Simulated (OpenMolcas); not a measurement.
## Multiconfigurational calculation, with input and output: Ni⁴⁺

- system: Ni⁴⁺, among 6 point charges of −2 e at 1.71 Å, octahedron (Oh), whose field is part of the energies.
- method: state-averaged SS-CASPT2, IPEA shift 0.25, imaginary shift 0.1 hartree, closed shells 3s 3p correlated, active space 6 electrons in the shell 3d, basis ANO-RCC-VTZP, DKH2 scalar Hamiltonian, spin-orbit coupling by RASSI with atomic mean-field integrals (OpenMolcas)

### Input
```
&GATEWAY
Coord
1

Ni 0.0 0.0 0.0
Basis=ANO-RCC-VTZP
Group=XYZ
NoMove
AngMom=0.0 0.0 0.0
AMFI
XField
3 Angstrom 0
1.710000 0.000000 0.000000 -2.000000
0.000000 1.710000 0.000000 -2.000000
0.000000 0.000000 1.710000 -2.000000
&SEWARD
&RASSCF
FileOrb=start.orb
Symmetry=1
Spin=5
nActEl=6 0 0
Inactive=3 6
Ras2=5 0
CIRoot=5 5 1
SDav=5
CIMx=300
Iter=120 100
PrWF=0.3
OrbListing=Nothing
MaxOrb=0
>>> COPY $Project.JobIph JOB001
&RASSCF
FileOrb=start.orb
Symmetry=1
Spin=3
nActEl=6 0 0
Inactive=3 6
Ras2=5 0
CIRoot=45 45 1
SDav=45
CIMx=300
Iter=120 100
PrWF=0.3
OrbListing=Nothing
MaxOrb=0
>>> COPY $Project.JobIph JOB002
&RASSCF
FileOrb=start.orb
Symmetry=1
Spin=1
nActEl=6 0 0
Inactive=3 6
Ras2=5 0
CIRoot=50 50 1
SDav=50
CIMx=300
Iter=120 100
PrWF=0.3
OrbListing=Nothing
MaxOrb=0
>>> COPY $Project.JobIph JOB003
&RASSI
NrOfJobIphs=3 5 45 50
1 2 3 4 5
1 2 3 4 5 6 7 8 9 10 11 12 13 14 15 16 17 18 19 20 21 22 23 24 25 26 27
28 29 30 31 32 33 34 35 36 37 38 39 40 41 42 43 44 45
1 2 3 4 5 6 7 8 9 10 11 12 13 14 15 16 17 18 19 20 21 22 23 24 25 26 27
28 29 30 31 32 33 34 35 36 37 38 39 40 41 42 43 44 45 46 47 48 49 50
IphNames
JOB001
JOB002
JOB003
EJob
SpinOrbit
DIPRint=1.0
SOCoupling=1000.0
Subsets=2
Property=9
'ANGMOM' 1 'ANGMOM' 2 'ANGMOM' 3 'MLTPL  1' 1 'MLTPL  1' 2 'MLTPL  1' 3
'AMFI' 1 'AMFI' 2 'AMFI' 3
SOProperty=3
'ANGMOM' 1 'ANGMOM' 2 'ANGMOM' 3
>>> COPY JOB001 $Project.JobIph
&CASPT2
Multistate=5 1 2 3 4 5
NoMult
Frozen=2 3
IPEA=0.25
Imaginary=0.1
MaxIter=60
WThr=0.0 0.3 0.05
PrWF=0.5
NoMix
>>> COPY JOB002 $Project.JobIph
&CASPT2
Multistate=45 1 2 3 4 5 6 7 8 9 10 11 12 13 14 15 16 17 18 19 20 21 22
23 24 25 26 27 28 29 30 31 32 33 34 35 36 37 38 39 40 41 42 43 44 45
NoMult
Frozen=2 3
IPEA=0.25
Imaginary=0.1
MaxIter=60
WThr=0.0 0.3 0.05
PrWF=0.5
NoMix
>>> COPY JOB003 $Project.JobIph
&CASPT2
Multistate=50 1 2 3 4 5 6 7 8 9 10 11 12 13 14 15 16 17 18 19 20 21 22
23 24 25 26 27 28 29 30 31 32 33 34 35 36 37 38 39 40 41 42 43 44 45 46
47 48 49 50
NoMult
Frozen=2 3
IPEA=0.25
Imaginary=0.1
MaxIter=60
WThr=0.0 0.3 0.05
PrWF=0.5
NoMix
```

The file start.orb holds starting orbitals from an earlier step. A driver script formed the levels outside the program, from RASSI's spin-orbit matrix and the CASPT2 energies (for multi-state variants, the effective Hamiltonian), averaged over the components of each term or state. The log and the time are those of the CASPT2 step.

Launched with:
```bash
OMP_NUM_THREADS=1 MOLCAS_MEM=1689 MOLCAS_PROJECT=a pymolcas a.inp > a.log  # once for each step of the input, in one work folder
```

### The program's output (extracts)
```
--- CASPT2 ---
Orbital specifications:
      -----------------------

      Symmetry species                           1   2
                                                ag  au
      Frozen orbitals                            2   3
      Inactive orbitals                          1   3
      Active orbitals                            5   0
      Secondary orbitals                        22  23
      Deleted orbitals                           0   0
      Number of basis functions                 30  29
Type of calculation                        SS-CASPT2
      Fock operator                              state-specific
      IPEA shift                                 0.25
      Real shift                                 0.00
      Imaginary shift                            0.10
      The input orbitals will be transformed to quasi-canonical
Reference energy:       -1529.9261931788
      E2 (Non-variational):      -0.4577046258
      Shift correction:          -0.0000468356
      E2 (Variational):          -0.4577514613
      Total energy:           -1530.3839446402
      Residual norm:              0.0000001951
      Reference weight:           0.96072
      Contributions to the CASPT2 correlation energy
      Active & Virtual Only:         -0.1244034412
      One Inactive Excited:          -0.2342270482
      Two Inactive Excited:          -0.0990741364
Reference energy:       -1529.9261931788
      E2 (Non-variational):      -0.4577168545
      Shift correction:          -0.0000468198
      E2 (Variational):          -0.4577636743
      Total energy:           -1530.3839568531
      Residual norm:              0.0000001213
      Reference weight:           0.96072
      Contributions to the CASPT2 correlation energy
      Active & Virtual Only:         -0.1244135355
      One Inactive Excited:          -0.2342275671
      Two Inactive Excited:          -0.0990757519
::    CASPT2 Root  1     Total energy:  -1530.38394464
::    CASPT2 Root  2     Total energy:  -1530.38395685
::    CASPT2 Root  3     Total energy:  -1530.38396047
::    CASPT2 Root  4     Total energy:  -1530.36568115
::    CASPT2 Root  5     Total energy:  -1530.36566963
--- CASPT2 ---
Orbital specifications:
      -----------------------

      Symmetry species                           1   2
                                                ag  au
      Frozen orbitals                            2   3
      Inactive orbitals                          1   3
      Active orbitals                            5   0
      Secondary orbitals                        22  23
      Deleted orbitals                           0   0
      Number of basis functions                 30  29
Type of calculation                        SS-CASPT2
      Fock operator                              state-specific
      IPEA shift                                 0.25
      Real shift                                 0.00
      Imaginary shift                            0.10
      The input orbitals will be transformed to quasi-canonical
Reference energy:       -1529.7995931561
      E2 (Non-variational):      -0.4648531020
      Shift correction:          -0.0000457403
      E2 (Variational):          -0.4648988423
      Total energy:           -1530.2644919983
      Residual norm:              0.0000001232
      Reference weight:           0.96034
      Contributions to the CASPT2 correlation energy
      Active & Virtual Only:         -0.1268375486
      One Inactive Excited:          -0.2419146966
      Two Inactive Excited:          -0.0961008569
Reference energy:       -1529.7995931561
      E2 (Non-variational):      -0.4648626337
      Shift correction:          -0.0000457437
      E2 (Variational):          -0.4649083774
      Total energy:           -1530.2645015334
      Residual norm:              0.0000001232
      Reference weight:           0.96033
      Contributions to the CASPT2 correlation energy
      Active & Virtual Only:         -0.1268405228
      One Inactive Excited:          -0.2419203053
      Two Inactive Excited:          -0.0961018056
::    CASPT2 Root  1     Total energy:  -1530.26449200
::    CASPT2 Root  2     Total energy:  -1530.26450153
::    CASPT2 Root  3     Total energy:  -1530.26445172
::    CASPT2 Root  4     Total energy:  -1530.25840442
::    CASPT2 Root  5     Total energy:  -1530.25782514
::    CASPT2 Root  6     Total energy:  -1530.25782403
::    CASPT2 Root  7     Total energy:  -1530.25520846
::    CASPT2 Root  8     Total energy:  -1530.25504480
::    CASPT2 Root  9     Total energy:  -1530.25495969
::    CASPT2 Root 10     Total energy:  -1530.24734205
::    CASPT2 Root 11     Total energy:  -1530.24749228
::    CASPT2 Root 12     Total energy:  -1530.25089331
::    CASPT2 Root 13     Total energy:  -1530.25086867
::    CASPT2 Root 14     Total energy:  -1530.25091903
::    CASPT2 Root 15     Total energy:  -1530.24193678
::    CASPT2 Root 16     Total energy:  -1530.24188763
::    CASPT2 Root 17     Total energy:  -1530.24187299
::    CASPT2 Root 18     Total energy:  -1530.23487490
::    CASPT2 Root 19     Total energy:  -1530.23477809
::    CASPT2 Root 20     Total energy:  -1530.23525108
::    CASPT2 Root 21     Total energy:  -1530.23719627
::    CASPT2 Root 22     Total energy:  -1530.23213421
::    CASPT2 Root 23     Total energy:  -1530.23203518
::    CASPT2 Root 24     Total energy:  -1530.23211956
::    CASPT2 Root 25     Total energy:  -1530.22223597
::    CASPT2 Root 26     Total energy:  -1530.22245660
::    CASPT2 Root 27     Total energy:  -1530.21476038
::    CASPT2 Root 28     Total energy:  -1530.21175833
::    CASPT2 Root 29     Total energy:  -1530.21174982
::    CASPT2 Root 30     Total energy:  -1530.21182009
--- CASPT2 ---
Orbital specifications:
      -----------------------

      Symmetry species                           1   2
                                                ag  au
      Frozen orbitals                            2   3
      Inactive orbitals                          1   3
      Active orbitals                            5   0
      Secondary orbitals                        22  23
      Deleted orbitals                           0   0
      Number of basis functions                 30  29
Type of calculation                        SS-CASPT2
      Fock operator                              state-specific
      IPEA shift                                 0.25
      Real shift                                 0.00
      Imaginary shift                            0.10
      The input orbitals will be transformed to quasi-canonical
Reference energy:       -1529.7461243668
      E2 (Non-variational):      -0.4600055255
      Shift correction:          -0.0000416366
      E2 (Variational):          -0.4600471621
      Total energy:           -1530.2061715289
      Residual norm:              0.0000000376
      Reference weight:           0.96182
      Contributions to the CASPT2 correlation energy
      Active & Virtual Only:         -0.1266358391
      One Inactive Excited:          -0.2368996918
      Two Inactive Excited:          -0.0964699946
Reference energy:       -1529.7366272075
      E2 (Non-variational):      -0.4661356763
      Shift correction:          -0.0000448649
      E2 (Variational):          -0.4661805412
      Total energy:           -1530.2028077487
      Residual norm:              0.0000000808
      Reference weight:           0.96051
      Contributions to the CASPT2 correlation energy
      Active & Virtual Only:         -0.1276173390
      One Inactive Excited:          -0.2447330248
      Two Inactive Excited:          -0.0937853125
::    CASPT2 Root  1     Total energy:  -1530.20617153
::    CASPT2 Root  2     Total energy:  -1530.20280775
::    CASPT2 Root  3     Total energy:  -1530.20323910
::    CASPT2 Root  4     Total energy:  -1530.20199487
::    CASPT2 Root  5     Total energy:  -1530.19487515
::    CASPT2 Root  6     Total energy:  -1530.19491740
::    CASPT2 Root  7     Total energy:  -1530.19486220
::    CASPT2 Root  8     Total energy:  -1530.18767195
::    CASPT2 Root  9     Total energy:  -1530.18768849
::    CASPT2 Root 10     Total energy:  -1530.18322101
::    CASPT2 Root 11     Total energy:  -1530.18843328
::    CASPT2 Root 12     Total energy:  -1530.18100919
::    CASPT2 Root 13     Total energy:  -1530.18135146
::    CASPT2 Root 14     Total energy:  -1530.18135448
::    CASPT2 Root 15     Total energy:  -1530.18310871
::    CASPT2 Root 16     Total energy:  -1530.18322731
::    CASPT2 Root 17     Total energy:  -1530.18434131
::    CASPT2 Root 18     Total energy:  -1530.17405654
::    CASPT2 Root 19     Total energy:  -1530.17434472
::    CASPT2 Root 20     Total energy:  -1530.16784390
::    CASPT2 Root 21     Total energy:  -1530.16784961
::    CASPT2 Root 22     Total energy:  -1530.16774679
::    CASPT2 Root 23     Total energy:  -1530.15345731
::    CASPT2 Root 24     Total energy:  -1530.16035324
::    CASPT2 Root 25     Total energy:  -1530.16033345
::    CASPT2 Root 26     Total energy:  -1530.16033178
::    CASPT2 Root 27     Total energy:  -1530.14253876
::    CASPT2 Root 28     Total energy:  -1530.14252169
::    CASPT2 Root 29     Total energy:  -1530.11513319
::    CASPT2 Root 30     Total energy:  -1530.10948135
```

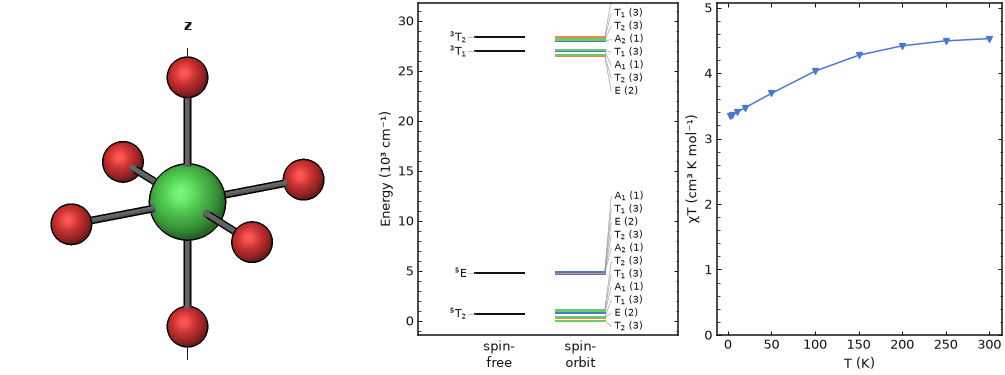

Ni⁴⁺ (3d⁶) among 6 point charges of −2 e at 1.71 Å, arranged as: octahedron (Oh), with its levels and susceptibility. Labels give the representation in O, Td, D4 or D3 as the site allows (double group for half-integer spin) where it could be assigned and, in brackets, the degeneracy; spin-free states, where drawn, share the zero of the spin-orbit levels. Powder susceptibility by Van Vleck's formula. The ground level is T₂, 3-fold degenerate, 100 % from states of spin multiplicity 5. The next level lies at 318 cm⁻¹ (E). The lowest spin-free state is ⁵T₂, from the free-ion D term; of the same spin there follows at 4,010 cm⁻¹ (⁵E) above it. χT is 3.34 cm³ K mol⁻¹ at 2 K and 4.53 at 300 K, an effective moment of 6.02 μB.

### Summary

- outcome: converged; degenerate states are split by up to 387 cm⁻¹
- energy of the lowest spin-free term: −1530.38395 hartree
- energy of the lowest spin-orbit level: −1530.38721 hartree
- CASPT2 correlation energy: −0.4578 hartree
- largest spread among components of a term: 387.0 cm⁻¹
- lowest reference weight: 0.950
- hardware: 1 thread of Intel Xeon (Sapphire Rapids), 64 GiB of memory available, shared host
- wall time: 11 s

### Notes

The components of ³T1, which symmetry makes degenerate, are split by 387 cm⁻¹ in CASPT2, and those of 11 more by over 50 cm⁻¹. This is an artefact; the levels of such states rest on averages and are uncertain by about as much. Caveats: point charges lack covalency, field too small at true ligand charges; small active space favours high spin, ground spin may be wrong.
